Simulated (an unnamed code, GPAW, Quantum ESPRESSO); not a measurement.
# Monolayer H-WS2: surface electronic structure, part 8 of 8

How far below the vacuum do the levels of monolayer H-WS2 lie, and where along the normal do they sit?

What experiments report for this system:
- Spin–orbit splitting, valence band splitting at K: 0.42 eV (k-resolved PEEM (microARPES), EDC fits; transferred single layer on hBN flake, annealed in UHV). “Imaging microscopic electronic contrasts at the interface of single-layer WS2 with oxide and boron nitride substrates”, 2019, arxiv:1903.10400.
- Band energy, valence band maximum at K above the local valence band maximum at Gamma: 0.2 eV (k-resolved PEEM (microARPES), EDC fits; transferred single layer; same offset found on SiO2, TiO2 and hBN; one value quoted for all three substrates (hBN, SiO2, TiO2); bands strongly broadened on the oxides). “Imaging microscopic electronic contrasts at the interface of single-layer WS2 with oxide and boron nitride substrates”, 2019, arxiv:1903.10400.
- Work function, from secondary electron onset: 4.31 eV (UPS, 21.2 eV; CVD monolayer film transferred onto Au-coated Si; supported, unintentionally doped monolayer with traces of WO3; depends on Fermi level and surface condition). “Controllable Doping Characteristics for WSxSey Monolayers Based on the Tunable S/Se Ratio”, 2023, pmc:10385163.

unnamed code, Quantum ESPRESSO 7.5 and GPAW 26.7.0; DFT, PBEsol, plane-wave PAW, default files, scalar-relativistic (the session's first sound run).

So far, gap on the k-mesh (eV): step 2 (bands by layer, PBEsol) 1.99; step 3 (with spin–orbit coupling, PBEsol spin-orbit) 1.64; step 4 (Quantum ESPRESSO: self-consistent run) 1.99; step 8 (the same cell in GPAW, PBEsol, GPAW) 1.99.

## 9. GPAW with atomic orbitals (continued)

Level of this step: DFT, PBEsol, PAW datasets of GPAW, numerical atomic orbitals (LCAO), scalar-relativistic (GPAW).

Peaks of A(k,E) at the labelled points: for each region the eleven nearest the zero at most, each over 6 % of that point's highest, and the highest may be left out; weight and spread sum the levels within three half widths or 0.3 eV, so near peaks share levels. Peaks of the spectral function, the first 40 of 62 rows:

```
point  weight on  E (eV)  A (1/eV)  weight near the peak  rms spread of levels (eV)
    K      total   -6.05     2.355                     1                          0
    K      total   -5.57     2.402                     1                          0
    K      total   -4.69     2.335                     1                          0
    K      total   -3.97     2.399                     1                          0
    K      total   -3.39     2.363                     1                          0
    K      total   -2.45     2.222                     1                          0
    K      total    0.01     2.159                     1                          0
    K      total    2.09     2.178                     1                          0
    K      total    3.37     2.231                     1                          0
    K        top   -6.05     0.625                 0.259                          0
    K        top   -5.57     0.756                  0.32                          0
    K        top   -4.69     0.682                 0.291                          0
    K        top   -3.97     0.708                 0.288                          0
    K        top   -3.39     0.934                 0.407                          0
    K        top   -2.45      0.72                 0.324                          0
    K        top    0.01     0.307                  0.14                          0
    K        top    2.09     0.136                 0.057                          0
    K        top    3.37     0.673                  0.31                          0
    K     middle   -6.05     0.362                  0.16                          0
    K     middle   -5.57     0.192                 0.067                          0
    K     middle   -4.69     0.443                 0.191                          0
    K     middle   -3.97     0.677                 0.306                          0
    K     middle   -2.45     0.331                 0.148                          0
    K     middle    0.01     1.303                 0.609                          0
    K     middle    2.09     1.369                 0.637                          0
    K     middle    3.37     0.562                 0.239                          0
    Γ      total   -2.89     4.411                     2                          0
    Γ      total   -2.21     2.528                     1                          0
    Γ      total   -1.53     4.425                     2                          0
    Γ      total   -0.13     2.212                     1                          0
    Γ      total    3.25     8.274                     4                      0.023
    Γ        top   -2.89     0.627                 0.272                          0
    Γ        top   -2.21     0.776                  0.33                          0
    Γ        top   -1.53     1.023                  0.46                          0
    Γ        top   -0.13     0.543                 0.246                          0
    Γ        top    3.23     2.706                 1.308                      0.023
    Γ     middle   -2.89     2.161                 1.008                          0
    Γ     middle   -2.23     0.308                 0.075                          0
    Γ     middle   -1.53     0.951                 0.429                          0
    Γ     middle   -0.13     0.472                 0.212                          0
```

From the valence-band maximum. Table of planar mean, electrostatic potential by z:

```
z (Å)  planar mean, electrostatic potential (eV)
    0                                       5.73
    2                                       5.73
    4                                       5.73
    6                                       5.32
    8                                      -7.91
   10                                      -6.77
   12                                       5.10
   14                                       5.73
   16                                       5.73
   18                                       5.73
```

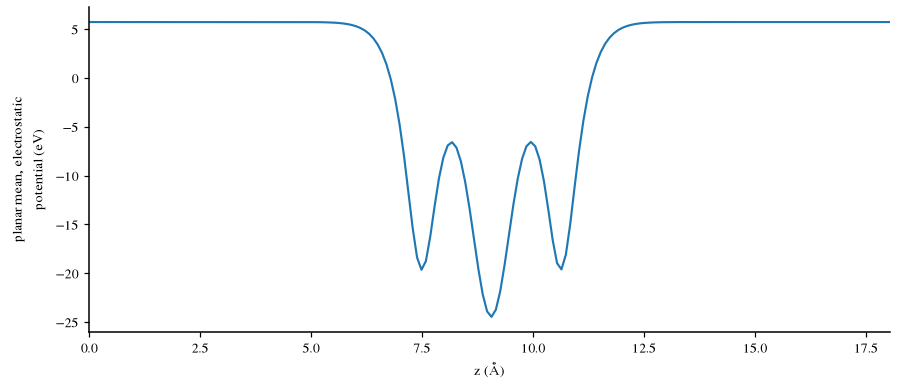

Planar mean, electrostatic potential, plotted against z.

The DOS has structure finer than the step of the table below, so its rows give means over 1 eV, whole bins alone (the curve runs from -16.3 to 7.93 eV). Peaks (eV: height): -12.5: 4.34, -5.9: 3.26, -4.5: 4.99, -3.6: 4.41, -2.0: 4.32, 3.0: 4.85, 3.5: 5.09.

The DOS by E, zero at the valence-band maximum; means over each step:

```
E (eV)  DOS (states/eV/cell)
   -15                 0.238
   -14                 0.538
   -13                  2.47
   -12                 0.755
   -11                     0
   -10                     0
    -9                     0
    -8                     0
    -7                 0.276
    -6                  2.12
    -5                  1.68
    -4                  2.58
    -3                  1.93
    -2                  2.75
    -1                  2.16
     0                 0.517
     1                     0
     2                 0.946
     3                  3.45
     4                  2.02
     5                  1.37
     6                 0.605
     7                 0.942
```

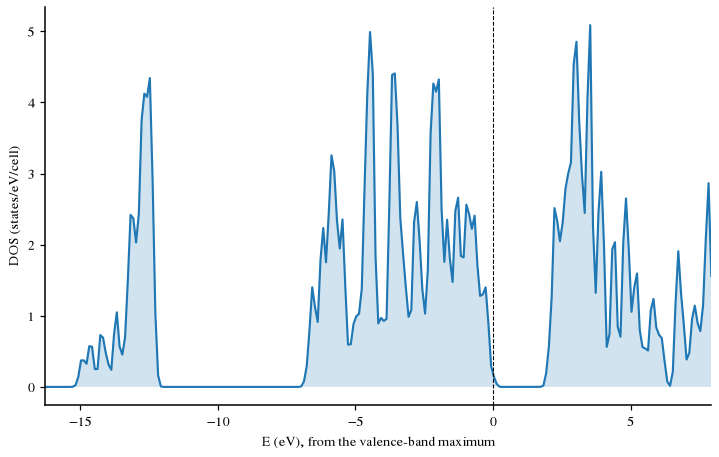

DOS against E.

Levels are drawn here with a half width of 0.15 eV, so heights of A(k,E) don't compare between steps with other widths.

## 10. Cross-check between programs

Same cell, functional and SCF mesh; potentials, basis and cutoffs are each program's own. Levels count from each run's own zero. The LCAO run uses a double-zeta polarised basis, which isn't converged: its levels can miss those of plane waves by tenths of an eV or more, filled ones included.

```
                             quantity  unnamed    QE   GPAW  GPAW LCAO
ionisation potential, upper face (eV)    5.71   5.71   5.72       5.73
                      level at K (eV)   -2.46  -2.46  -2.45      -2.46
                      level at K (eV)    0.00   0.00   0.00       0.00
                      level at K (eV)    2.03   2.03   2.03       2.09
                      level at K (eV)    3.25   3.25   3.26       3.37
                      level at Γ (eV)   -2.82  -2.83  -2.82      -2.89
                      level at Γ (eV)   -2.26  -2.27  -2.26      -2.22
                      level at Γ (eV)   -1.52  -1.52  -1.51      -1.53
                      level at Γ (eV)   -0.21  -0.21  -0.21      -0.13
                      level at M (eV)   -2.23  -2.24  -2.23      -2.23
                      level at M (eV)   -1.13  -1.13  -1.13      -1.15
                      level at M (eV)   -0.98  -0.98  -0.98      -0.99
                      level at M (eV)    3.10   3.10   3.10       3.08
```

## 11. Results

| Property | Result |
| --- | --- |
| ionisation potential | 5.71 eV |
| electron affinity (Kohn–Sham) | 3.72 eV |

**Reading.** The valence top of monolayer H-WS2 lies 5.71 eV below the vacuum and the lowest empty level 3.72 eV without spin–orbit coupling (5.50 and 3.86 eV with it). The gap on the path is indirect, from K to a point between K and Γ; with spin–orbit coupling it is indirect, from K to a point between K and Γ, 1.64 eV. At 21.2 eV the valence spectrum has its highest listed peaks within 10.8 eV at 0.8 eV (W 5d), 2.1 eV (W 5d), 3.5 eV (W 5d), 4.4 eV (W 5d) and 5.7 eV (W 5d). At 1486.7 eV the valence spectrum has its highest listed peaks within 13 eV at 0.8 eV (W 5d), 2.1 eV (W 5d), 3.5 eV (W 5d), 4.4 eV (W 5d) and 12.6 eV (S 3s). The shell named is the one with most of the intensity, cross sections included, not always the one with most states there. With spin-orbit coupling on, the ionisation potential moves from 5.71 to 5.50 eV. The plane-wave programs agree on the ionisation potential, upper face to 0.01 eV. Over the 12 levels in this table, those of QE differ from the unnamed code's by 0.004 eV on average and 0.009 eV at most, matching each to the nearest level within 0.3 eV. Over the 12 levels in this table, those of GPAW differ from the unnamed code's by 0.004 eV on average and 0.012 eV at most, matching each to the nearest level within 0.3 eV. Over the 12 levels in this table, those of GPAW LCAO differ from the unnamed code's by 0.038 eV on average and 0.116 eV at most, matching each to the nearest level within 0.3 eV. Against experiment, the spin–orbit splitting of the valence top at K is 0.41 eV here and 0.42 eV measured (“Imaging microscopic electronic contrasts at the interface of single-layer WS2 with oxide and boron nitride substrates”, 2019, arxiv:1903.10400), alike to 0.05 eV. Against experiment, the valence top at K less that at Γ, with spin–orbit coupling, is 0.39 eV here and 0.20 eV measured (“Imaging microscopic electronic contrasts at the interface of single-layer WS2 with oxide and boron nitride substrates”, 2019, arxiv:1903.10400), 0.19 eV higher in the calculation. The measured sheets lay on substrates, which the free-standing cell leaves out. The in-plane lattice is the parent's, not this functional's own, and band edges are sensitive to such strain. The affinity uses the Kohn–Sham gap, which is too small, so the true affinity is lower and the true ionisation potential usually higher.

Measured cost of this study's runs, whether or not they are used above (WS2, 3 atoms), on shared hosts:

| program | run | level | k-mesh | cutoff | hardware | wall time |
| --- | --- | --- | --- | --- | --- | --- |
| unnamed code | SCF, states at listed k-points, fields at the nuclei and DOS | PBEsol | 12×12×1 | 420 eV | 8 threads of AMD EPYC 7B13 (Zen 3) | 3.2 s |
| unnamed code | SCF and bands | PBEsol, spin-orbit | 12×12×1 | 420 eV | 8 threads of AMD EPYC 7B13 (Zen 3) | 15 s |

Each time is that of one step. Some steps read the files of earlier runs, which need not all be listed here.

[Logs are printed without paths, hosts, clocks, repeated set-up lines and the standing remarks that a program may print on its own settings, such as how far it seeks lower states.]

[Hosts, paths, dates, database ids (printed as entryN), source tags and the programs' standing remarks are cut or masked in the printed files.]

[Maps of the electrostatic potential energy from the unnamed code leave out the sawtooth potential of an applied field or a dipole correction, so their vacuum need not be flat; work functions include it.]
